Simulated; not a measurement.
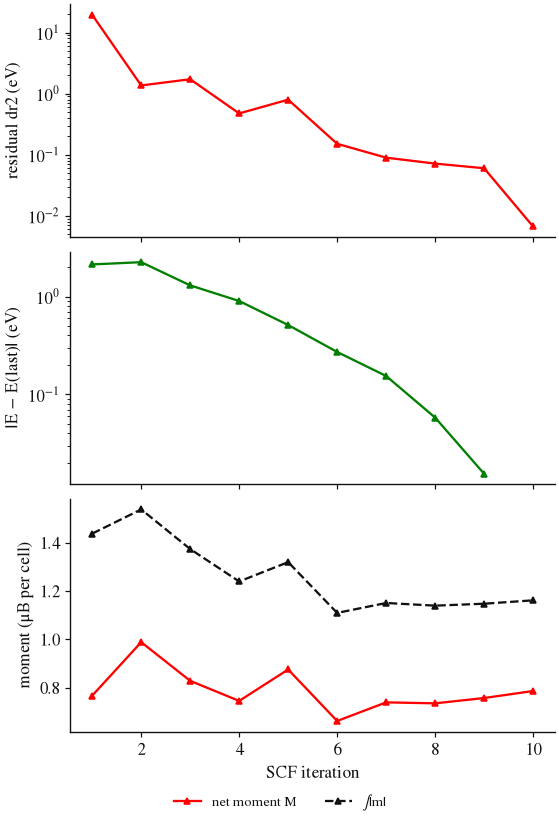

The plot shows the SCF iterations of a calculation: density residual dr2, distance of the Harris–Foulkes energy from its last value, magnetic moments. dr2 is the charge part; the magnetisation has a residual of its own.

NiSb (4 atoms in the cell), run with an electronic-structure code.

```
crystal:
  lattice:
    - [4.0056669158, 0.0, 0.0]
    - [-2.0028334579, 3.4690093082, 0.0]
    - [0.0, 0.0, 5.2269413103]
  atoms:
    - { symbol: Ni, position: [0.0, 0.0, 0.0], spin: 0.5 }
    - { symbol: Ni, position: [0.0, 0.0, 0.5], spin: 4.0 }
    - { symbol: Sb, position: [0.3333333333, 0.6666666667, 0.25], spin: -2.0 }
    - { symbol: Sb, position: [0.6666666667, 0.3333333333, 0.75], spin: 2.0 }
basis:
  ecutwfc: 500
kpoints:
  mp_grid: { grid: [12, 12, 8] }
hamiltonian:
  xc: r2scan
  hubbard: { sites: [{ species: Ni, l: d, u_eff: 6.0 }], double_counting: amf }
scf:
  occupations: { method: gaussian, width: 0.1 }
output:
  forces: true
  eigenvalues: true
  stress: true
magnetization:
  spin_polarized: true
```

Run as:
```bash
dft run input.yaml --threads 1 --pin off --max-ram 2560MiB --backend cpu --events-out ev --progress --plain --runs-dir out
```

Q: How did this run end?

A: It was still iterating, at step 10, when the time limit ended it. The residual is still falling at the last step (down to 7 × 10⁻³). The program keeps the magnetisation out of the quasi-Newton mixer until iteration 9 and then restarts the mixer with it. From the first spectrum the program read the system as a metal and chose the Kerker preconditioner.

Q: Read the residual at the first and at the last step drawn.

A: It starts near 19 and ends near 7 × 10⁻³ eV.

Q: How do the moments develop?

A: The net moment stays near 0.8 μB per cell, though in an unconverged run this needn't be final.

The run behind this (4 atoms in its input) was stopped at its time limit after 2.4 min of wall time on one thread of Arm Neoverse V2, with a peak memory of 1.1 GiB. The host was shared, and the program was a development build.
